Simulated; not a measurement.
# Resistivity of SrPtAs from phonon scattering

SrPtAs (space group P6₃/mmc, No. 194), a = 4.239 Å and c = 8.912 Å. Computed with PBEsol: phonons by linear response on 3 × 3 × 2 wavevectors and couplings interpolated to an 18 × 18 × 8 mesh, at the computed lattice constants.

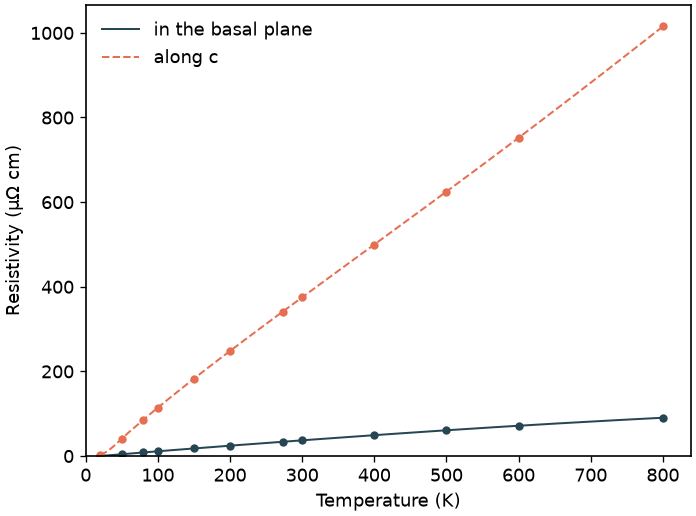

At 300 K scattering by phonons gives 36.9 μΩ cm in the basal plane and 375 μΩ cm along c. Above room temperature the resistivity in the basal plane rises as T to the power 0.91, almost in proportion to T. Between 20 and 50 K the resistivity rises as T to the power 2.7: fewer phonons are excited, and those that are scatter electrons through small angles. Impurities, defects and surfaces, which add to the resistivity of a real sample, are left out.

Spin–orbit coupling is left out; with Pt in the crystal it can change these values noticeably.

The run (DFPT phonons and electron-phonon coupling, PBEsol, SrAsPt, 6 atoms, k-mesh 9×9×4, cutoff 420 eV, q-mesh 3×3×2, dense mesh 18×18×8) took 74 s on 1 × NVIDIA GB200 with 16 threads of Arm Neoverse V2, shared host.
